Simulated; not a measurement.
# Which phonons of Pb the electrons damp

Pb in the hexagonal space group P6₃/mmc; a = 3.476 Å and c = 5.679 Å. Computed with PBEsol: phonons by linear response on 3 × 3 × 2 wavevectors and couplings interpolated to a 24 × 24 × 12 mesh, at the computed lattice constants. The area of each dot shows the half width of that phonon.

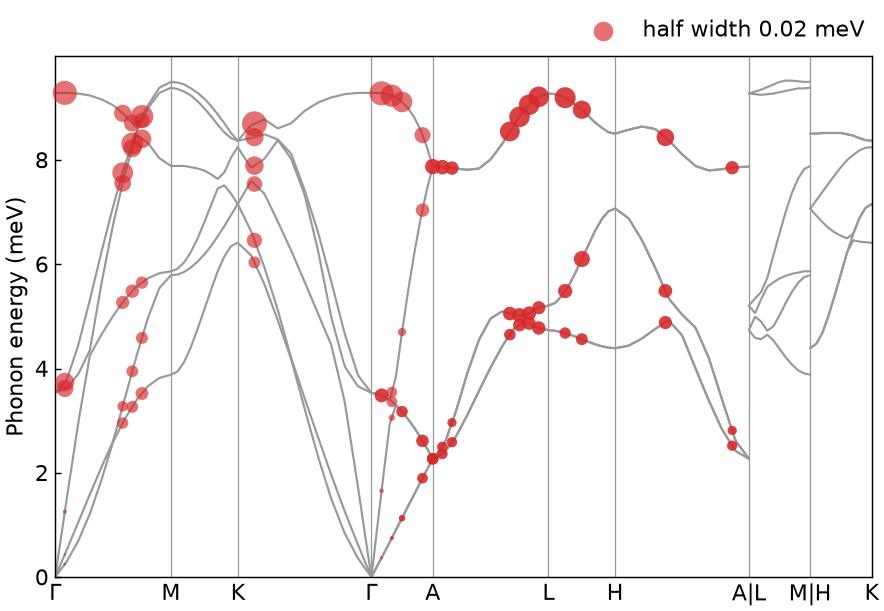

Phonons decay into electron–hole pairs, which gives them a width. The largest half width on these lines is 0.032 meV, for a phonon of 8.7 meV between K and Γ, about 13 % of the way from K. Dots stand at the 20 wavevectors for which widths are at hand; bare stretches of the lines say nothing on damping. Summed over the whole zone the coupling constant is λ = 1.16. Halving the mesh of the coupling within this run changes λ by 4 %, so it is settled no better than that.

Spin–orbit coupling is left out; with Pb in the crystal it can change these values noticeably.

This is not the usual form of Pb, which has the space group Fm3̄m.

Run time: 6.4 min on 4 threads of Arm Neoverse V2, shared host (DFPT phonons and electron-phonon coupling, PBEsol, Pb, 2 atoms, k-mesh 12×12×6, cutoff 420 eV, q-mesh 3×3×2, dense mesh 24×24×12).
